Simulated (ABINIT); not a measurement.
## MoS2 (P6_3/mmc): G0W0 with and without spin-orbit coupling

Wanted: the effect of spin-orbit coupling on the quasiparticle gap of MoS2 (P6_3/mmc).

Method: PBE and many-body steps on it, plane waves, in ABINIT 10.8.3.

The database entry behind the starting cell differs from later determinations by our own check (about 0.3 % long), so it need not match the best structure at ambient conditions.

### Step 1. Set-up

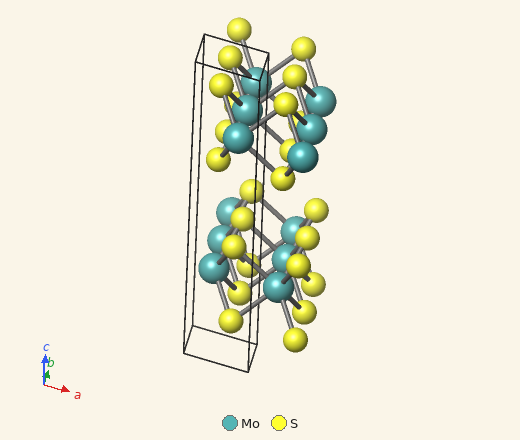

The cell as given, slightly off an axis (molybdenum teal, sulfur yellow). 2×3×1 cells are drawn.

The cell and positions come from the Crystallography Open Database and are kept as given unless a step says otherwise.

### Step 2. Empty states on the mesh, 3×3×1 mesh, 84 bands

This step: ABINIT 10.8.3; DFT, PBE, plane waves, norm-conserving pseudopotentials.

The sums over transitions need many empty states on a uniform mesh; this step solves for them.

run.abi

```
acell 3*1.0 Angstrom
rprim 
  3.169000000004 -0.000000000001 0.000000000000
  -1.584500000001 2.744434504597 0.000000000000
  0.000000000000 0.000000000000 12.324000000000
ntypat 2
znucl 42 16
natom 6
typat 1 1 2 2 2 2
xred 
  0.333333333333 0.666666666667 0.250000000000
  0.666666666667 0.333333333333 0.750000000000
  0.333333333333 0.666666666667 0.623000000000
  0.666666666667 0.333333333333 0.123000000000
  0.333333333333 0.666666666667 0.877000000000
  0.666666666667 0.333333333333 0.377000000000
pp_dirpath "pseudos"
pseudos "Mo.upf, S.upf"
ecut 36
ngkpt 3 3 1
nshiftk 1
shiftk 0 0 0
kptopt 1
chksymbreak 0
iscf -2
irdden 1
istwfk *1
nband 84
nbdbuf 6
tolwfr 1e-09
nstep 60
prtvol 0
indata_prefix "in"
outdata_prefix "out"
tmpdata_prefix "tmp"
```

Run with:

```bash
> OMP_NUM_THREADS=2 mpirun -n 3 abinit run.abi > log
```

Numbers of over 12 decimals in the logs are rounded to 6 here.

Output:

```text
.Version 10.8.3 of ABINIT. v10.8.2 released Aug 2026.

 Symmetries : space group P6_3/m m c (#194); Bravais hP (primitive hexag.)
[... echo of the input left out ...]
== DATASET  1 ==================================================================
-   mpi_nproc: 3, omp_nthreads: 2 (-1 if OMP is not activated)

--- !DatasetInfo
iteration_state: {dtset: 1, }
dimensions: {natom: 6, nkpt: 3, mband: 84, nsppol: 1, nspinor: 1, nspden: 1, mpw: 7476, }
cutoff_energies: {ecut:  36.0, pawecutdg:  -1.0, }
[...]
1.04283    1.07230    1.09567    1.11341    1.11341    1.18519    1.18519    1.22269
   1.23606    1.23606    1.25985    1.25985    1.30033    1.30033    1.30254    1.32148
   1.34078    1.34078    1.34708    1.40404
 prteigrs : prtvol=0 or 1, do not print more k-points.

== END DATASET(S) ==============================================================
================================================================================

 -outvars: echo values of variables after computation  --------
            nband          84
             nkpt           3
          spgroup         194
 [... the other variables as echoed above ...]

 Calculation completed.
```

Wall time 33 s (3 MPI ranks of Arm Neoverse N1, shared host); peak memory 0.28 GiB; 2.3 min of CPU time.

This step gave:

| Item | Value |
| --- | --- |
| gap | 1.052 eV |
| k of the valence top | 0, 0, 0 |
| k of the conduction bottom | 0.3333, 0.3333, 0 |
| least direct gap | 1.654 eV |
| k points computed | 3 |
| lowest point of the top converged band, above the valence top | 26.69 eV |

On this mesh the gap is 1.052 eV.

The density comes from a self-consistent run that is not shown.

### Step 3. Screening, 3×3×1 mesh, 78 bands, screening to 98 eV

The RPA dielectric matrix is built and inverted for each q.

This step: RPA screening on PBE, plane waves, norm-conserving pseudopotentials.

run.abi: that of step 2 with these lines changed.

```diff
@@ -24,10 +24,11 @@
 chksymbreak 0
-iscf -2
-irdden 1
 istwfk *1
-nband 84
-nbdbuf 6
-tolwfr 1e-09
-nstep 60
-prtvol 0
+occopt 1
+irdwfk 1
+optdriver 3
+nband 78
+ecuteps 3.6
+inclvkb 0
+awtr 1
+symchi 1
 indata_prefix "in"
```

Run with:

```bash
> OMP_NUM_THREADS=1 mpirun -n 8 abinit run.abi > log
```

Output:

```text
.Version 10.8.3 of ABINIT. v10.8.2 released Aug 2026.

 Symmetries : space group P6_3/m m c (#194); Bravais hP (primitive hexag.)
[... echo of the input left out ...]
== DATASET  1 ==================================================================
-   mpi_nproc: 8, omp_nthreads: 1 (-1 if OMP is not activated)

--- !DatasetInfo
iteration_state: {dtset: 1, }
dimensions: {natom: 6, nkpt: 3, mband: 78, nsppol: 1, nspinor: 1, nspden: 1, mpw: 7476, }
cutoff_energies: {ecut:  36.0, pawecutdg:  -1.0, }
electrons: {nelect:   5.20000000E+01, charge:   0.00000000E+00, occopt:   1.00000000E+00, tsmear:   1.00000000E-02, }

 SCREENING: Calculation of the susceptibility and dielectric matrices

 Based on a program developped by R.W. Godby, V. Olevano, G. Onida, and L. Reining.
 Incorporated in ABINIT by V. Olevano, G.-M. Rignanese, and M. Torrent.
.Using double precision arithmetic ; gwpc =  8

[... cell and pseudopotentials left out ...]
--------------------------------------------------------------------------------

 ==== K-mesh for the wavefunctions ====
 Number of points in the irreducible wedge :     3
[... list of points left out ...]
 Together with 24 symmetry operations and time-reversal symmetry
 yields     9 points in the full Brillouin Zone.

 ==== Q-mesh for the screening function ====
 Number of points in the irreducible wedge :     3
[... list of points left out ...]
 Together with 24 symmetry operations and time-reversal symmetry
 yields     9 points in the full Brillouin Zone.

 setmesh: FFT mesh size selected  =    20x   20x   90
          total number of points  =        36000

 vcoul_init : cutoff-mode = AUXILIARY_FUNCTION
 q-points for optical limit:   1
     1)      0.000010    0.000020    0.000030

- screening: taking advantage of time-reversal symmetry
- Maximum band index for partially occupied states nbvw = 26
- Remaining bands to be divided among processors   nbcw = 52
- Number of bands treated by each node ~6

 Number of electrons calculated from density =   52.0000; Expected =   52.0000
 average of density, n =  0.071892
 r_s =    1.4919
 omega_plasma =   25.8640 [eV]

 calculating chi0 at frequencies [eV] :
  1    0.000000E+00    0.000000E+00
  2    0.000000E+00    2.586399E+01

--------------------------------------------------------------------------------
  q-point number  1        q = ( 0.000000, 0.000000, 0.000000) [r.l.u.]
--------------------------------------------------------------------------------
[... chi0 elements left out ...]
 For q-point:  0.000010 0.000020 0.000030
  dielectric constant =  19.3059
  dielectric constant without local fields =  21.6735

  Average fulfillment of the sum rule on Im[epsilon] for q-point    1 :     62.63  [%]
[... wings left out ...]
  q-point number  2        q = ( 0.333333, 0.000000, 0.000000) [r.l.u.]
--------------------------------------------------------------------------------
[... chi0 elements left out ...]
  Average fulfillment of the sum rule on Im[epsilon] for q-point    2 :     55.67  [%]

 [... 1 further q-points ...]
```

Wall time 11 s (8 MPI ranks); peak memory 1.1 GiB; 89 s of CPU time.

Numbers from this step:

```
ε∞ with local fields, on this mesh, along the program's q direction : 19.31
the same without local fields                                       : 21.67
plasma frequency                                                    : 25.86 eV
plane waves in the screening matrix                                 : 253
```

Local fields lower ε∞ by 11 %. On a Γ-centred mesh this coarse the value itself is usually too large, while a short band sum pulls it down.

### Step 4. Scalar-relativistic

The self-energy is evaluated for the states that the input lists, and the levels follow from it, in one-shot runs by the linearised quasiparticle equation.

This step: G0W0 on PBE, plane waves, norm-conserving pseudopotentials.

run.abi: that of step 3 with these lines changed.

```diff
@@ -27,8 +27,17 @@
 irdwfk 1
-optdriver 3
+optdriver 4
 nband 78
+gwcalctyp 0
+ecutsigx 36
+symsigma 1
+nkptgw 2
+kptgw 
+  0.0000000000 0.0000000000 0.0000000000
+  0.3333333333 0.3333333333 0.0000000000
+bdgw 
+  25 28
+  25 28
 ecuteps 3.6
-inclvkb 0
-awtr 1
-symchi 1
+irdscr 1
+ppmodel 1
 indata_prefix "in"
```

Output:

```text
.Version 10.8.3 of ABINIT. v10.8.2 released Aug 2026.

 Symmetries : space group P6_3/m m c (#194); Bravais hP (primitive hexag.)
[... echo of the input left out ...]
== DATASET  1 ==================================================================
-   mpi_nproc: 8, omp_nthreads: 1 (-1 if OMP is not activated)

--- !DatasetInfo
iteration_state: {dtset: 1, }
dimensions: {natom: 6, nkpt: 3, mband: 78, nsppol: 1, nspinor: 1, nspden: 1, mpw: 7476, }
cutoff_energies: {ecut:  36.0, pawecutdg:  -1.0, }
electrons: {nelect:   5.20000000E+01, charge:   0.00000000E+00, occopt:   1.00000000E+00, tsmear:   1.00000000E-02, }

 SIGMA: Calculation of the GW corrections

 Based on a program developped by R.W. Godby, V. Olevano, G. Onida, and L. Reining.
 Incorporated in ABINIT by V. Olevano, G.-M. Rignanese, and M. Torrent.
.Using double precision arithmetic ; gwpc =  8

[... cell and pseudopotentials left out ...]
--------------------------------------------------------------------------------

 ==== K-mesh for the wavefunctions ====
 Number of points in the irreducible wedge :     3
[... list of points left out ...]
 Together with 24 symmetry operations and time-reversal symmetry
 yields     9 points in the full Brillouin Zone.

 ==== Q-mesh for screening function ====
 Number of points in the irreducible wedge :     3
[... list of points left out ...]
 Together with 24 symmetry operations and time-reversal symmetry
 yields     9 points in the full Brillouin Zone.

 vcoul_init : cutoff-mode = AUXILIARY_FUNCTION
 q-points for optical limit:   1
     1)      0.000010    0.000020    0.000030
 setmesh: FFT mesh size selected  =    32x   32x  128
          total number of points  =       131072

 Number of electrons calculated from density =   52.0000; Expected =   52.0000
 average of density, n =  0.071892
 r_s =    1.4919
 omega_plasma =   25.8640 [eV]

 === KS Band Gaps ===
  >>>> For spin  1
   Minimum direct gap =   1.6539 [eV], located at k-point      :   0.3333  0.3333  0.0000
   Fundamental gap    =   1.0518 [eV], Top of valence bands at :   0.0000  0.0000  0.0000
                                       Bottom of conduction at :   0.3333  0.3333  0.0000
 SIGMA fundamental parameters:
 PLASMON POLE MODEL  1
 number of plane-waves for SigmaX                 7437
 number of plane-waves for SigmaC and W            253
 number of plane-waves for wavefunctions          7437
 number of bands                                    78
 number of independent spin polarizations            1
 number of spinorial components                      1
 number of k-points in IBZ                           3
 number of q-points in IBZ                           3
 number of symmetry operations                      24
 number of k-points in BZ                            9
 number of q-points in BZ                            9
 number of frequencies for dSigma/dE                 9
 frequency step for dSigma/dE [eV]                0.25
 number of omega for Sigma on real axis              0
 max omega for Sigma on real axis  [eV]           0.00
 zcut for avoiding poles [eV]                     0.10

 EPSILON^-1 parameters (SCR file):
 dimension of the eps^-1 matrix on file            253
 dimension of the eps^-1 matrix used               253
 number of plane-waves for wavefunctions          7437
 number of bands                                    78
 number of q-points in IBZ                           3
 number of frequencies                               2
 number of real frequencies                          1
 number of imag frequencies                          1

 matrix elements of self-energy operator (all in [eV])

 Perturbative Calculation

--- !SelfEnergy_ee
iteration_state: {dtset: 1, }
kpoint     : [   0.000,    0.000,    0.000, ]
spin       : 1
KS_gap     :    2.100
QP_gap     :    2.592
Delta_QP_KS:    0.493
data: !SigmaeeData |
     Band     E0 <VxcDFT>   SigX SigC(E0)      Z dSigC/dE  Sig(E)    E-E0       E
       25   7.290 -15.395 -16.765   2.055   0.780  -0.282 -14.861   0.535   7.825
       26   8.434 -16.370 -17.413   1.878   0.778  -0.286 -15.721   0.649   9.084
       27  10.534 -15.683 -10.950  -3.275   0.783  -0.277 -14.541   1.142  11.676
       28  10.534 -15.683 -10.950  -3.275   0.783  -0.277 -14.541   1.142  11.676

--- !SelfEnergy_ee
iteration_state: {dtset: 1, }
kpoint     : [   0.333,    0.333,    0.000, ]
spin       : 1
KS_gap     :    1.654
QP_gap     :    2.287
Delta_QP_KS:    0.633
data: !SigmaeeData |
     Band     E0 <VxcDFT>   SigX SigC(E0)      Z dSigC/dE  Sig(E)    E-E0       E
       25   7.670 -16.196 -17.477   2.129   0.780  -0.283 -15.535   0.661   8.332
       26   7.832 -16.549 -17.783   2.134   0.779  -0.284 -15.848   0.701   8.533
       27   9.486 -17.601 -12.714  -3.167   0.775  -0.290 -16.268   1.333  10.819
       28   9.486 -17.601 -12.714  -3.167   0.775  -0.290 -16.268   1.333  10.819

== END DATASET(S) ==============================================================
================================================================================

 -outvars: echo values of variables after computation  --------
           etotal      0.0000000000E+00
            nband          78
             nkpt           3
          spgroup         194
 [... the other variables as echoed above ...]

 Calculation completed.
```

Run time: 8.9 s. Hardware: 8 MPI ranks; peak memory 1 GiB; 71 s of CPU time.

Numbers from this step:

| Item | Value |
| --- | --- |
| G0W0 gap on the points computed | 1.735 eV |
| starting gap on the mesh | 1.052 eV |
| k of the valence top | 0, 0, 0 |
| k of the conduction bottom | 0.3333, 0.3333, 0 |
| Z at the valence top | 0.778 |
| Z at the conduction bottom | 0.775 |
| least direct G0W0 gap on the computed points | 2.286 eV |

The gap on the mesh goes from 1.05 eV to 1.74 eV, a correction of +0.68 eV.

### Step 5. Empty states on the mesh, 3×3×1 mesh, 170 bands

This step: DFT, PBE with spin-orbit coupling, plane waves, norm-conserving pseudopotentials.

run.abi: that of step 4 with these lines changed.

```diff
@@ -19,2 +19,3 @@
 ecut 36
+nspinor 2
 ngkpt 3 3 1
@@ -24,20 +25,10 @@
 chksymbreak 0
+iscf -2
+irdden 1
 istwfk *1
-occopt 1
-irdwfk 1
-optdriver 4
-nband 78
-gwcalctyp 0
-ecutsigx 36
-symsigma 1
-nkptgw 2
-kptgw 
-  0.0000000000 0.0000000000 0.0000000000
-  0.3333333333 0.3333333333 0.0000000000
-bdgw 
-  25 28
-  25 28
-ecuteps 3.6
-irdscr 1
-ppmodel 1
+nband 170
+nbdbuf 14
+tolwfr 1e-09
+nstep 60
+prtvol 0
 indata_prefix "in"
```

Run with:

```bash
> OMP_NUM_THREADS=2 mpirun -n 3 abinit run.abi > log
```

Output:

```text
.Version 10.8.3 of ABINIT. v10.8.2 released Aug 2026.

 Symmetries : space group P6_3/m m c (#194); Bravais hP (primitive hexag.)
[... echo of the input left out ...]
== DATASET  1 ==================================================================
-   mpi_nproc: 3, omp_nthreads: 2 (-1 if OMP is not activated)

--- !DatasetInfo
iteration_state: {dtset: 1, }
dimensions: {natom: 6, nkpt: 3, mband: 170, nsppol: 1, nspinor: 2, nspden: 1, mpw: 7476, }
cutoff_energies: {ecut:  36.0, pawecutdg:  -1.0, }
[...]
1.29288    1.29288    1.30254    1.30254    1.30709    1.30709    1.32154    1.32154
   1.33972    1.33972    1.34210    1.34210    1.34825    1.34825    1.40370    1.40742
   1.42115    1.42587
 prteigrs : prtvol=0 or 1, do not print more k-points.

== END DATASET(S) ==============================================================
================================================================================

 -outvars: echo values of variables after computation  --------
            nband         170
             nkpt           3
          spgroup         194
 [... the other variables as echoed above ...]

 Calculation completed.
```

It took 3.5 min on 3 MPI ranks; peak memory 0.39 GiB; 15 min of CPU time.

This step gave:

| Property | Result |
| --- | --- |
| gap | 1.045 eV |
| k of the valence top | 0, 0, 0 |
| k of the conduction bottom | 0.3333, 0.3333, 0 |
| least direct gap | 1.622 eV |
| k points computed | 3 |
| lowest point of the top converged band, above the valence top | 26.69 eV |

On this mesh the gap is 1.045 eV.

The density comes from a self-consistent run that is not shown, made with spin-orbit coupling and fully relativistic files.

### Step 6. Screening, 3×3×1 mesh, 156 bands, screening to 98 eV

This step: RPA screening on PBE with spin-orbit coupling, plane waves, norm-conserving pseudopotentials.

run.abi: that of step 5 with these lines changed.

```diff
@@ -25,10 +25,11 @@
 chksymbreak 0
-iscf -2
-irdden 1
 istwfk *1
-nband 170
-nbdbuf 14
-tolwfr 1e-09
-nstep 60
-prtvol 0
+occopt 1
+irdwfk 1
+optdriver 3
+nband 156
+ecuteps 3.6
+inclvkb 0
+awtr 1
+symchi 1
 indata_prefix "in"
```

Run with:

```bash
> OMP_NUM_THREADS=1 mpirun -n 8 abinit run.abi > log
```

Output:

```text
.Version 10.8.3 of ABINIT. v10.8.2 released Aug 2026.

 Symmetries : space group P6_3/m m c (#194); Bravais hP (primitive hexag.)
[... echo of the input left out ...]
== DATASET  1 ==================================================================
-   mpi_nproc: 8, omp_nthreads: 1 (-1 if OMP is not activated)

--- !DatasetInfo
iteration_state: {dtset: 1, }
dimensions: {natom: 6, nkpt: 3, mband: 156, nsppol: 1, nspinor: 2, nspden: 1, mpw: 7476, }
cutoff_energies: {ecut:  36.0, pawecutdg:  -1.0, }
electrons: {nelect:   5.20000000E+01, charge:   0.00000000E+00, occopt:   1.00000000E+00, tsmear:   1.00000000E-02, }

 SCREENING: Calculation of the susceptibility and dielectric matrices

 Based on a program developped by R.W. Godby, V. Olevano, G. Onida, and L. Reining.
 Incorporated in ABINIT by V. Olevano, G.-M. Rignanese, and M. Torrent.
.Using double precision arithmetic ; gwpc =  8

[... cell and pseudopotentials left out ...]
--------------------------------------------------------------------------------

 ==== K-mesh for the wavefunctions ====
 Number of points in the irreducible wedge :     3
[... list of points left out ...]
 Together with 24 symmetry operations and time-reversal symmetry
 yields     9 points in the full Brillouin Zone.

 ==== Q-mesh for the screening function ====
 Number of points in the irreducible wedge :     3
[... list of points left out ...]
 Together with 24 symmetry operations and time-reversal symmetry
 yields     9 points in the full Brillouin Zone.

 setmesh: FFT mesh size selected  =    20x   20x   90
          total number of points  =        36000

 vcoul_init : cutoff-mode = AUXILIARY_FUNCTION
 q-points for optical limit:   1
     1)      0.000010    0.000020    0.000030

- screening: taking advantage of time-reversal symmetry
- Maximum band index for partially occupied states nbvw = 52
- Remaining bands to be divided among processors   nbcw = 104
- Number of bands treated by each node ~13

 Number of electrons calculated from density =   52.0000; Expected =   52.0000
 average of density, n =  0.071892
 r_s =    1.4919
 omega_plasma =   25.8640 [eV]

 calculating chi0 at frequencies [eV] :
  1    0.000000E+00    0.000000E+00
  2    0.000000E+00    2.586399E+01

--------------------------------------------------------------------------------
  q-point number  1        q = ( 0.000000, 0.000000, 0.000000) [r.l.u.]
--------------------------------------------------------------------------------
[... chi0 elements left out ...]
 For q-point:  0.000010 0.000020 0.000030
  dielectric constant =  19.4427
  dielectric constant without local fields =  21.8231

  Average fulfillment of the sum rule on Im[epsilon] for q-point    1 :     62.70  [%]
[... wings left out ...]
  q-point number  2        q = ( 0.333333, 0.000000, 0.000000) [r.l.u.]
--------------------------------------------------------------------------------
[... chi0 elements left out ...]
  Average fulfillment of the sum rule on Im[epsilon] for q-point    2 :     55.65  [%]

 [... 1 further q-points ...]
```

The job ended after 60 s (8 MPI ranks; peak memory 2.7 GiB; 8 min of CPU time).

Numbers from this step:

```
ε∞ with local fields, on this mesh, along the program's q direction : 19.44
the same without local fields                                       : 21.82
plasma frequency                                                    : 25.86 eV
plane waves in the screening matrix                                 : 253
```

[end of part 1 of 2]

[Paths, hosts, dates, memory and timing lines, banners, echoed tables and standing remarks are left out of the program output.]

[Logs are printed without paths, hosts, clocks, repeated set-up lines and the standing remarks that a program may print on its own settings, such as how far it seeks lower states.]

[Runs of the session that timed out or met a known fault of the program may be left out.]

[Hosts, paths, dates, database ids (printed as entryN), source tags and the programs' standing remarks are cut or masked in the printed files.]

[G0W0 gaps are taken among the corrected bands and points alone; a level outside them can change the order at an edge.]

[Where the unnamed code stands beside ABINIT at settings called matched, ABINIT's density can come from a denser mesh and the files from another edition; pairs whose starting gaps differed by over 0.03 eV were left out, so agreement reads better than it is.]
